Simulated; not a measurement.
# LiB+ (doublet): PBE, r2SCAN, PBE0 over a scan of the distance B1–Li2, cc-pVQZ, part 2 of 3

Gaussian basis; cc-pVQZ, all electrons in the functionals.

**20. r2SCAN, 4.462 Å**

Input file in.yaml:

```yaml
crystal:
  periodic: [false, false, false]
  atoms:
    - {symbol: B, position_ang: [0.000000, 0.000000, 0.000000]}
    - {symbol: Li, position_ang: [0.000000, 0.000000, 4.462000]}
basis:
  gaussian: {orbitals: cc-pVQZ}
total_charge: 1
magnetization: {spin_polarized: true, initial_magnetization: 1}
hamiltonian: {xc: {name: r2SCAN}}
```

On the command line:

```sh
dft run in.yaml --threads 1 --pin off --events-out ev --progress --plain --max-ram 2393MiB
```

Standard output (excerpt; [...] marks lines left out):

```text
Functional definition: r2SCAN
  name "r2SCAN"
  cite "Furness, Kaplan, Ning, Perdew & Sun, J. Phys. Chem. Lett. 11, 8208 (2020) doi:10.1021/acs.jpclett.0c02405"
  cite "Furness, Kaplan, Ning, Perdew & Sun, J. Phys. Chem. Lett. 11, 9248 (2020) doi:10.1021/acs.jpclett.0c03077"
  parent r2scan
[...]
324 factors; their error is unknown
[...]
mean field -868.80855721 eV, -31.9281255780 hartree, gradient 5.9e-6 eV, S^2 0.757432; 5 other end points of the search recorded, 0 dependent functions left out
reference -868.80857757 eV, -31.9281263262 hartree; 4, 3 occupied and 106, 107 virtual orbitals, 324 factors
Total energy: -868.80857757 eV, -31.9281263262 hartree
```

It took 16 s on 1 thread of Arm Neoverse N1, shared host.

From the report: ⟨S²⟩ of the determinant 0.757 (pure doublet: 0.75).

From 2.446 Å: +13.4 kcal/mol.

**21. r2SCAN, 5.303 Å**

Input file in.yaml:

```yaml
crystal:
  periodic: [false, false, false]
  atoms:
    - {symbol: B, position_ang: [0.000000, 0.000000, 0.000000]}
    - {symbol: Li, position_ang: [0.000000, 0.000000, 5.303000]}
basis:
  gaussian: {orbitals: cc-pVQZ}
total_charge: 1
magnetization: {spin_polarized: true, initial_magnetization: 1}
hamiltonian: {xc: {name: r2SCAN}}
output: {forces: true}
```

Same command.

Standard output (excerpt; [...] marks lines left out):

```text
Functional definition: r2SCAN
  name "r2SCAN"
  cite "Furness, Kaplan, Ning, Perdew & Sun, J. Phys. Chem. Lett. 11, 8208 (2020) doi:10.1021/acs.jpclett.0c02405"
  cite "Furness, Kaplan, Ning, Perdew & Sun, J. Phys. Chem. Lett. 11, 9248 (2020) doi:10.1021/acs.jpclett.0c03077"
  parent r2scan
[...]
324 factors; their error is unknown
[...]
mean field -868.68712101 eV, -31.9236628799 hartree, gradient 3.5e-6 eV, S^2 0.757438; 6 other end points of the search recorded, 0 dependent functions left out
[...]
reference -868.68714648 eV, -31.9236638159 hartree; 4, 3 occupied and 106, 107 virtual orbitals, 324 factors
Total energy: -868.68714648 eV, -31.9236638159 hartree
Atom 0 at     0.000000     0.000000     0.000000 Å, force    -0.000000    -0.000000     0.098210 eV/Å
Atom 1 at     0.000000     0.000000     5.303000 Å, force    -0.000000     0.000000    -0.098210 eV/Å
Dipole moment:    -0.000000    -0.000000     3.062803 e Å
```

Run time: 16 s. Hardware: 1 thread of Arm Neoverse N1, shared host.

From the report: ⟨S²⟩ of the determinant 0.757 (pure doublet: 0.75).

From 2.446 Å: +16.2 kcal/mol.

**22. r2SCAN, 6.726 Å**

in.yaml, as its differences from that of step 21:

```diff
@@ -4,3 +4,3 @@
     - {symbol: B, position_ang: [0.000000, 0.000000, 0.000000]}
-    - {symbol: Li, position_ang: [0.000000, 0.000000, 5.303000]}
+    - {symbol: Li, position_ang: [0.000000, 0.000000, 6.726000]}
 basis:
```

Launched as before.

Standard output (excerpt; [...] marks lines left out):

```text
Functional definition: r2SCAN
  name "r2SCAN"
  cite "Furness, Kaplan, Ning, Perdew & Sun, J. Phys. Chem. Lett. 11, 8208 (2020) doi:10.1021/acs.jpclett.0c02405"
  cite "Furness, Kaplan, Ning, Perdew & Sun, J. Phys. Chem. Lett. 11, 9248 (2020) doi:10.1021/acs.jpclett.0c03077"
  parent r2scan
[...]
324 factors; their error is unknown
[...]
mean field -868.61019378 eV, -31.9208358564 hartree, gradient 5.7e-6 eV, S^2 0.757675; 5 other end points of the search recorded, 0 dependent functions left out
[...]
reference -868.61022400 eV, -31.9208369670 hartree; 4, 3 occupied and 106, 107 virtual orbitals, 324 factors
Total energy: -868.61022400 eV, -31.9208369670 hartree
Atom 0 at     0.000000     0.000000     0.000000 Å, force    -0.000000    -0.000000     0.026542 eV/Å
Atom 1 at     0.000000     0.000000     6.726000 Å, force     0.000000     0.000000    -0.026542 eV/Å
Dipole moment:     0.000000    -0.000000     4.109278 e Å
```

Wall time 16 s (1 thread of Arm Neoverse N1, shared host).

From the report: ⟨S²⟩ of the determinant 0.758 (pure doublet: 0.75).

From 2.446 Å: +18.0 kcal/mol.

**23. r2SCAN, 8.512 Å**

Input file in.yaml:

```yaml
crystal:
  periodic: [false, false, false]
  atoms:
    - {symbol: B, position_ang: [0.000000, 0.000000, 0.000000]}
    - {symbol: Li, position_ang: [0.000000, 0.000000, 8.512000]}
basis:
  gaussian: {orbitals: cc-pVQZ}
total_charge: 1
magnetization: {spin_polarized: true, initial_magnetization: 1}
hamiltonian: {xc: {name: r2SCAN}}
```

The command is unchanged.

Standard output (excerpt; [...] marks lines left out):

```text
Functional definition: r2SCAN
  name "r2SCAN"
  cite "Furness, Kaplan, Ning, Perdew & Sun, J. Phys. Chem. Lett. 11, 8208 (2020) doi:10.1021/acs.jpclett.0c02405"
  cite "Furness, Kaplan, Ning, Perdew & Sun, J. Phys. Chem. Lett. 11, 9248 (2020) doi:10.1021/acs.jpclett.0c03077"
  parent r2scan
[...]
324 factors; their error is unknown
[...]
mean field -868.58317748 eV, -31.9198430254 hartree, gradient 6.4e-6 eV, S^2 0.757750; 5 other end points of the search recorded, 0 dependent functions left out
reference -868.58320242 eV, -31.9198439420 hartree; 4, 3 occupied and 106, 107 virtual orbitals, 324 factors
Total energy: -868.58320242 eV, -31.9198439420 hartree
```

Run time: 16 s. Hardware: 1 thread of Arm Neoverse N1, shared host.

From the report: ⟨S²⟩ of the determinant 0.758 (pure doublet: 0.75).

From 2.446 Å: +18.6 kcal/mol.

**24. PBE0, 2.003 Å**

Input file in.yaml:

```yaml
crystal:
  periodic: [false, false, false]
  atoms:
    - {symbol: B, position_ang: [0.000000, 0.000000, 0.000000]}
    - {symbol: Li, position_ang: [0.000000, 0.000000, 2.003000]}
basis:
  gaussian: {orbitals: cc-pVQZ}
total_charge: 1
magnetization: {spin_polarized: true, initial_magnetization: 1}
hamiltonian: {xc: {name: PBE0}}
output: {orbitals: {seedname: orbitals}}
```

Same command.

Standard output (excerpt; [...] marks lines left out):

```text
Functional definition: PBE0
  name "PBE0"
  cite "Adamo & Barone, J. Chem. Phys. 110, 6158 (1999) doi:10.1063/1.478522"
  cite "Perdew, Burke & Ernzerhof, Phys. Rev. Lett. 77, 3865 (1996) doi:10.1103/PhysRevLett.77.3865"
  parent pbe
[...]
329 factors; their error is unknown
[...]
mean field -868.08271105 eV, -31.9014512235 hartree, gradient 3.2e-5 eV, S^2 0.753541; 1 other end points of the search recorded, 0 dependent functions left out
reference -868.08273881 eV, -31.9014522436 hartree; 4, 3 occupied and 106, 107 virtual orbitals, 329 factors
Total energy: -868.08273881 eV, -31.9014522436 hartree
```

Wall time 3 s (1 thread of Arm Neoverse N1, shared host).

From the report: ⟨S²⟩ of the determinant 0.754 (pure doublet: 0.75).

Orbitals, density, ELF and potential are computed afterwards from the orbital file.

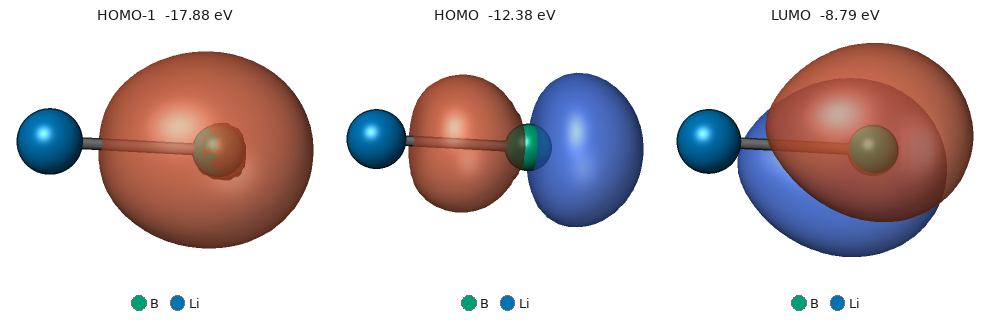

PBE0/cc-pVQZ orbitals (alpha spin) near the gap, drawn at the value that encloses 70 % of each; the two colours are the two signs.

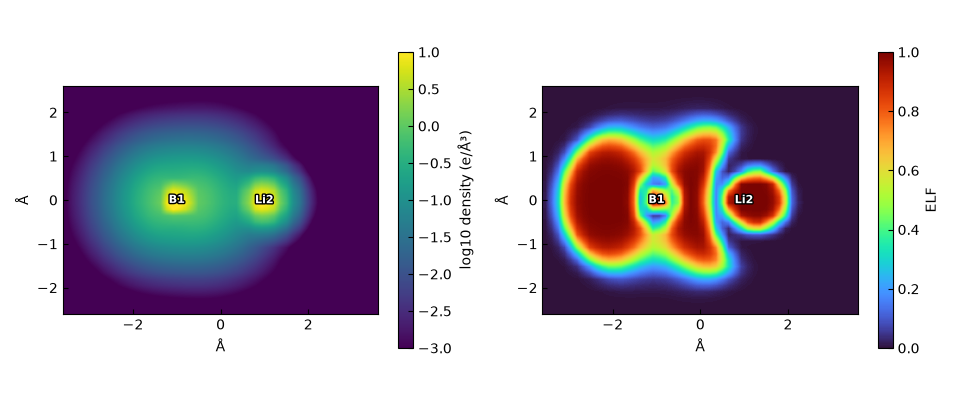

Density (left) and ELF (right) in a plane through or near 2 of the atoms.

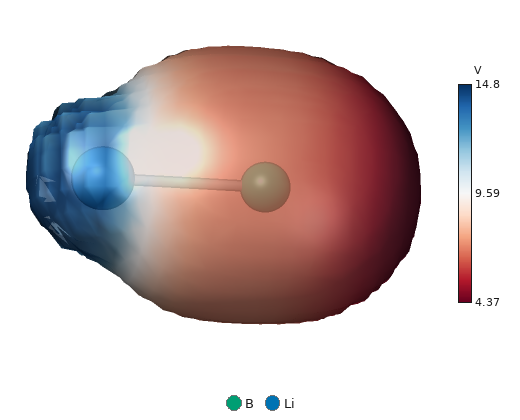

The potential that a unit positive charge feels on the 0.002 e/bohr³ surface, from 4.37 V near B1 to 14.81 V near Li2.

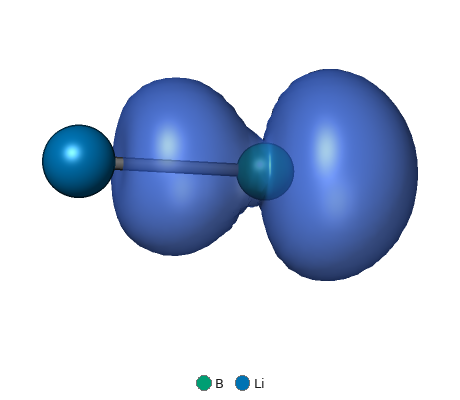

Spin density at ±0.03 e/Å³ (alpha excess blue, beta excess red).

**25. PBE0, 2.164 Å**

in.yaml, as its differences from that of step 24:

```diff
@@ -4,3 +4,3 @@
     - {symbol: B, position_ang: [0.000000, 0.000000, 0.000000]}
-    - {symbol: Li, position_ang: [0.000000, 0.000000, 2.003000]}
+    - {symbol: Li, position_ang: [0.000000, 0.000000, 2.164000]}
 basis:
```

The command is unchanged.

Standard output (excerpt; [...] marks lines left out):

```text
Functional definition: PBE0
  name "PBE0"
  cite "Adamo & Barone, J. Chem. Phys. 110, 6158 (1999) doi:10.1063/1.478522"
  cite "Perdew, Burke & Ernzerhof, Phys. Rev. Lett. 77, 3865 (1996) doi:10.1103/PhysRevLett.77.3865"
  parent pbe
[...]
329 factors; their error is unknown
[...]
mean field -868.31615522 eV, -31.9100301384 hartree, gradient 5.2e-6 eV, S^2 0.753897; 1 other end points of the search recorded, 0 dependent functions left out
reference -868.31618441 eV, -31.9100312111 hartree; 4, 3 occupied and 106, 107 virtual orbitals, 329 factors
Total energy: -868.31618441 eV, -31.9100312111 hartree
```

It took 3 s on 1 thread of Arm Neoverse N1, shared host.

From the report: ⟨S²⟩ of the determinant 0.754 (pure doublet: 0.75).

The fields below are evaluated on a grid from the run's orbitals.

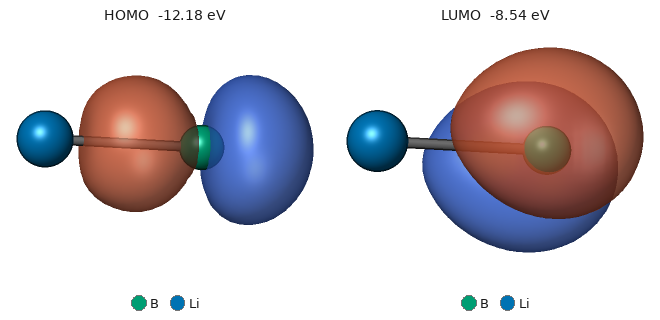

PBE0/cc-pVQZ orbitals (alpha spin) near the gap, drawn at the value that encloses 70 % of each; the two colours are the two signs.

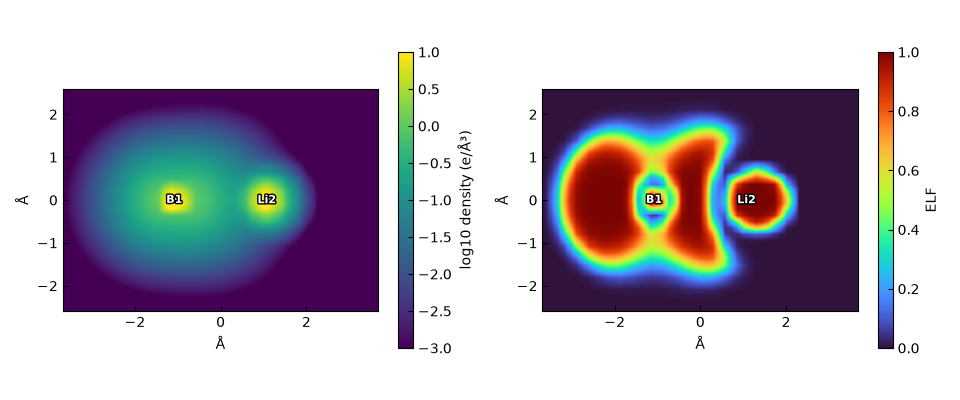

Density (left) and ELF (right) in a plane through or near 2 of the atoms.

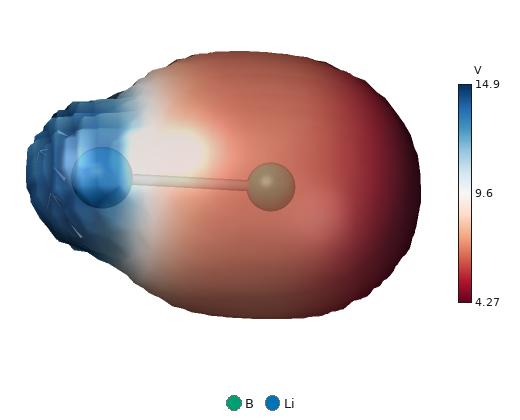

Electrostatic potential on the surface of density 0.002 e/bohr³; red is low, blue high. It runs from 4.27 V near B1 to 14.94 V near Li2.

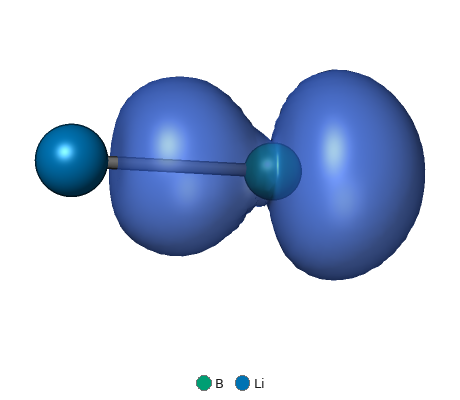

Spin density at ±0.03 e/Å³ (alpha excess blue, beta excess red).

**26. PBE0, 2.446 Å**

Input file in.yaml:

```yaml
crystal:
  periodic: [false, false, false]
  atoms:
    - {symbol: B, position_ang: [0.000000, 0.000000, 0.000000]}
    - {symbol: Li, position_ang: [0.000000, 0.000000, 2.445800]}
basis:
  gaussian: {orbitals: cc-pVQZ}
total_charge: 1
magnetization: {spin_polarized: true, initial_magnetization: 1}
hamiltonian: {xc: {name: PBE0}}
output: {forces: true, orbitals: {seedname: orbitals}}
```

The command is unchanged.

Standard output (excerpt; [...] marks lines left out):

```text
Functional definition: PBE0
  name "PBE0"
  cite "Adamo & Barone, J. Chem. Phys. 110, 6158 (1999) doi:10.1063/1.478522"
  cite "Perdew, Burke & Ernzerhof, Phys. Rev. Lett. 77, 3865 (1996) doi:10.1103/PhysRevLett.77.3865"
  parent pbe
[...]
329 factors; their error is unknown
[...]
mean field -868.43475197 eV, -31.9143884885 hartree, gradient 7.5e-6 eV, S^2 0.754529; 1 other end points of the search recorded, 0 dependent functions left out
[...]
reference -868.43478356 eV, -31.9143896495 hartree; 4, 3 occupied and 106, 107 virtual orbitals, 329 factors
Total energy: -868.43478356 eV, -31.9143896495 hartree
Atom 0 at     0.000000     0.000000     0.000000 Å, force    -0.000000    -0.000000    -0.029655 eV/Å
Atom 1 at     0.000000     0.000000     2.445800 Å, force     0.000000     0.000000     0.029655 eV/Å
Dipole moment:    -0.000000    -0.000000     1.056878 e Å
```

Run time: 3.5 s. Hardware: 1 thread of Arm Neoverse N1, shared host.

From the report: ⟨S²⟩ of the determinant 0.755 (pure doublet: 0.75).

**27. PBE0, 2.639 Å**

in.yaml, as its differences from that of step 26:

```diff
@@ -4,3 +4,3 @@
     - {symbol: B, position_ang: [0.000000, 0.000000, 0.000000]}
-    - {symbol: Li, position_ang: [0.000000, 0.000000, 2.445800]}
+    - {symbol: Li, position_ang: [0.000000, 0.000000, 2.639000]}
 basis:
```

Launched as before.

Standard output (excerpt; [...] marks lines left out):

```text
Functional definition: PBE0
  name "PBE0"
  cite "Adamo & Barone, J. Chem. Phys. 110, 6158 (1999) doi:10.1063/1.478522"
  cite "Perdew, Burke & Ernzerhof, Phys. Rev. Lett. 77, 3865 (1996) doi:10.1103/PhysRevLett.77.3865"
  parent pbe
[...]
329 factors; their error is unknown
[...]
mean field -868.41142483 eV, -31.9135312321 hartree, gradient 8.1e-6 eV, S^2 0.754854; 1 other end points of the search recorded, 0 dependent functions left out
[...]
reference -868.41145788 eV, -31.9135324468 hartree; 4, 3 occupied and 106, 107 virtual orbitals, 329 factors
Total energy: -868.41145788 eV, -31.9135324468 hartree
Atom 0 at     0.000000     0.000000     0.000000 Å, force    -0.000000     0.000000     0.239468 eV/Å
Atom 1 at     0.000000     0.000000     2.639000 Å, force     0.000000    -0.000000    -0.239468 eV/Å
Dipole moment:    -0.000000     0.000000     1.159534 e Å
```

Wall time 3.2 s (1 thread of Arm Neoverse N1, shared host).

From the report: ⟨S²⟩ of the determinant 0.755 (pure doublet: 0.75).

From 2.446 Å: +0.5 kcal/mol.

Orbitals, density, ELF and potential are computed afterwards from the orbital file.

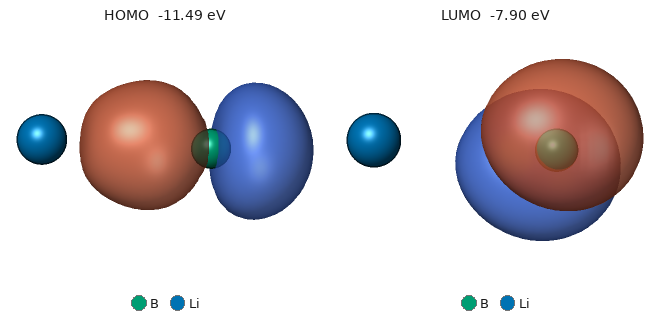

Frontier orbitals at PBE0/cc-pVQZ (alpha spin); each surface holds 70 % of the orbital's density, blue and red mark the sign.

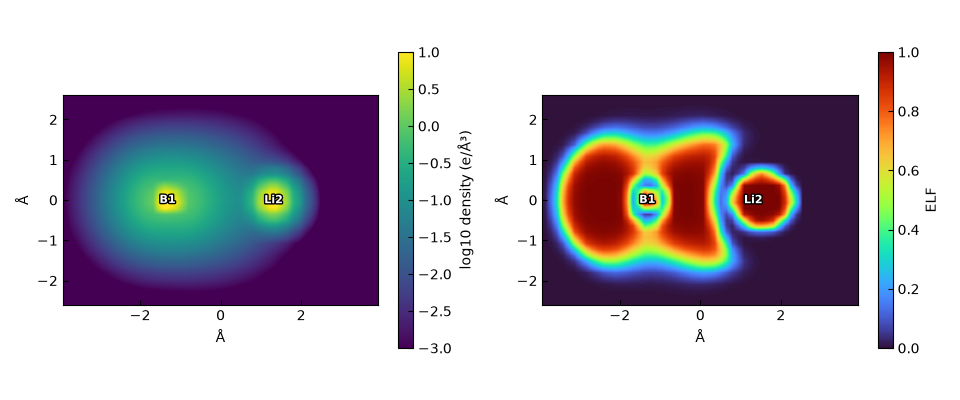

Density (left) and ELF (right) in a plane through or near 2 of the atoms.

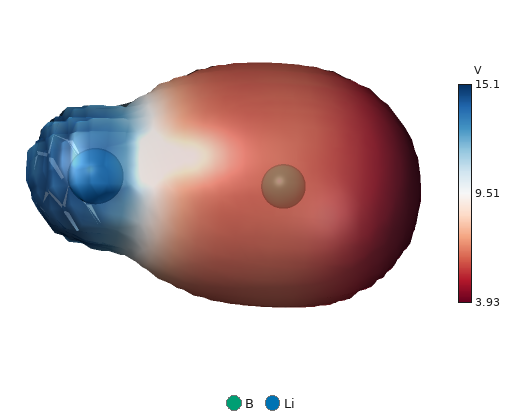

Electrostatic potential on the surface of density 0.002 e/bohr³; red is low, blue high. It runs from 3.93 V near B1 to 15.08 V near Li2.

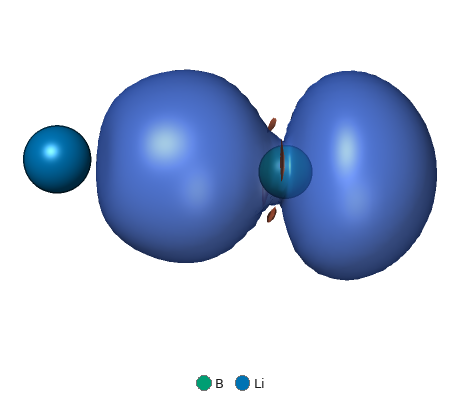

Spin density at ±0.02 e/Å³ (alpha excess blue, beta excess red).

**28. PBE0, 3.047 Å**

Input file in.yaml:

```yaml
crystal:
  periodic: [false, false, false]
  atoms:
    - {symbol: B, position_ang: [0.000000, 0.000000, 0.000000]}
    - {symbol: Li, position_ang: [0.000000, 0.000000, 3.047000]}
basis:
  gaussian: {orbitals: cc-pVQZ}
total_charge: 1
magnetization: {spin_polarized: true, initial_magnetization: 1}
hamiltonian: {xc: {name: PBE0}}
output: {orbitals: {seedname: orbitals}}
```

Same command.

Standard output (excerpt; [...] marks lines left out):

```text
Functional definition: PBE0
  name "PBE0"
  cite "Adamo & Barone, J. Chem. Phys. 110, 6158 (1999) doi:10.1063/1.478522"
  cite "Perdew, Burke & Ernzerhof, Phys. Rev. Lett. 77, 3865 (1996) doi:10.1103/PhysRevLett.77.3865"
  parent pbe
[...]
329 factors; their error is unknown
[...]
mean field -868.26713491 eV, -31.9082286753 hartree, gradient 1.1e-5 eV, S^2 0.755064; 1 other end points of the search recorded, 0 dependent functions left out
reference -868.26717001 eV, -31.9082299652 hartree; 4, 3 occupied and 106, 107 virtual orbitals, 329 factors
Total energy: -868.26717001 eV, -31.9082299652 hartree
```

Wall time 2.7 s (1 thread of Arm Neoverse N1, shared host).

From the report: ⟨S²⟩ of the determinant 0.755 (pure doublet: 0.75).

From 2.446 Å: +3.9 kcal/mol.

**29. PBE0, 3.450 Å**

Input file in.yaml:

```yaml
crystal:
  periodic: [false, false, false]
  atoms:
    - {symbol: B, position_ang: [0.000000, 0.000000, 0.000000]}
    - {symbol: Li, position_ang: [0.000000, 0.000000, 3.450000]}
basis:
  gaussian: {orbitals: cc-pVQZ}
total_charge: 1
magnetization: {spin_polarized: true, initial_magnetization: 1}
hamiltonian: {xc: {name: PBE0}}
output: {forces: true, orbitals: {seedname: orbitals}}
```

The command is unchanged.

Standard output (excerpt; [...] marks lines left out):

```text
Functional definition: PBE0
  name "PBE0"
  cite "Adamo & Barone, J. Chem. Phys. 110, 6158 (1999) doi:10.1063/1.478522"
  cite "Perdew, Burke & Ernzerhof, Phys. Rev. Lett. 77, 3865 (1996) doi:10.1103/PhysRevLett.77.3865"
  parent pbe
[...]
329 factors; their error is unknown
[...]
mean field -868.10293689 eV, -31.9021945093 hartree, gradient 1.2e-5 eV, S^2 0.754813; 1 other end points of the search recorded, 0 dependent functions left out
[...]
reference -868.10297305 eV, -31.9021958383 hartree; 4, 3 occupied and 106, 107 virtual orbitals, 329 factors
Total energy: -868.10297305 eV, -31.9021958383 hartree
Atom 0 at     0.000000     0.000000     0.000000 Å, force     0.000000     0.000000     0.388832 eV/Å
Atom 1 at     0.000000     0.000000     3.450000 Å, force    -0.000000    -0.000000    -0.388832 eV/Å
Dipole moment:    -0.000000     0.000000     1.644055 e Å
```

It took 4.1 s on 1 thread of Arm Neoverse N1, shared host.

From the report: ⟨S²⟩ of the determinant 0.755 (pure doublet: 0.75).

From 2.446 Å: +7.7 kcal/mol.

**30. PBE0, 3.885 Å**

Input file in.yaml:

```yaml
crystal:
  periodic: [false, false, false]
  atoms:
    - {symbol: B, position_ang: [0.000000, 0.000000, 0.000000]}
    - {symbol: Li, position_ang: [0.000000, 0.000000, 3.885000]}
basis:
  gaussian: {orbitals: cc-pVQZ}
total_charge: 1
magnetization: {spin_polarized: true, initial_magnetization: 1}
hamiltonian: {xc: {name: PBE0}}
output: {orbitals: {seedname: orbitals}}
```

The command is unchanged.

Standard output (excerpt; [...] marks lines left out):

```text
Functional definition: PBE0
  name "PBE0"
  cite "Adamo & Barone, J. Chem. Phys. 110, 6158 (1999) doi:10.1063/1.478522"
  cite "Perdew, Burke & Ernzerhof, Phys. Rev. Lett. 77, 3865 (1996) doi:10.1103/PhysRevLett.77.3865"
  parent pbe
[...]
329 factors; their error is unknown
[...]
mean field -867.94966143 eV, -31.8965617401 hartree, gradient 2.8e-6 eV, S^2 0.754439; 1 other end points of the search recorded, 0 dependent functions left out
reference -867.94969930 eV, -31.8965631317 hartree; 4, 3 occupied and 106, 107 virtual orbitals, 329 factors
Total energy: -867.94969930 eV, -31.8965631317 hartree
```

Wall time 4.9 s (1 thread of Arm Neoverse N1, shared host).

From the report: ⟨S²⟩ of the determinant 0.754 (pure doublet: 0.75).

From 2.446 Å: +11.2 kcal/mol.

**31. PBE0, 4.462 Å**

in.yaml, as its differences from that of step 30:

```diff
@@ -4,3 +4,3 @@
     - {symbol: B, position_ang: [0.000000, 0.000000, 0.000000]}
-    - {symbol: Li, position_ang: [0.000000, 0.000000, 3.885000]}
+    - {symbol: Li, position_ang: [0.000000, 0.000000, 4.462000]}
 basis:
```

Same command.

Standard output (excerpt; [...] marks lines left out):

```text
Functional definition: PBE0
  name "PBE0"
  cite "Adamo & Barone, J. Chem. Phys. 110, 6158 (1999) doi:10.1063/1.478522"
  cite "Perdew, Burke & Ernzerhof, Phys. Rev. Lett. 77, 3865 (1996) doi:10.1103/PhysRevLett.77.3865"
  parent pbe
[...]
329 factors; their error is unknown
[...]
mean field -867.79940349 eV, -31.8910398627 hartree, gradient 1.9e-6 eV, S^2 0.754133; 1 other end points of the search recorded, 0 dependent functions left out
reference -867.79944576 eV, -31.8910414163 hartree; 4, 3 occupied and 106, 107 virtual orbitals, 329 factors
Total energy: -867.79944576 eV, -31.8910414163 hartree
```

Run time: 4.9 s. Hardware: 1 thread of Arm Neoverse N1, shared host.

From the report: ⟨S²⟩ of the determinant 0.754 (pure doublet: 0.75).

From 2.446 Å: +14.7 kcal/mol.

(Continued in part 3 of 3.)
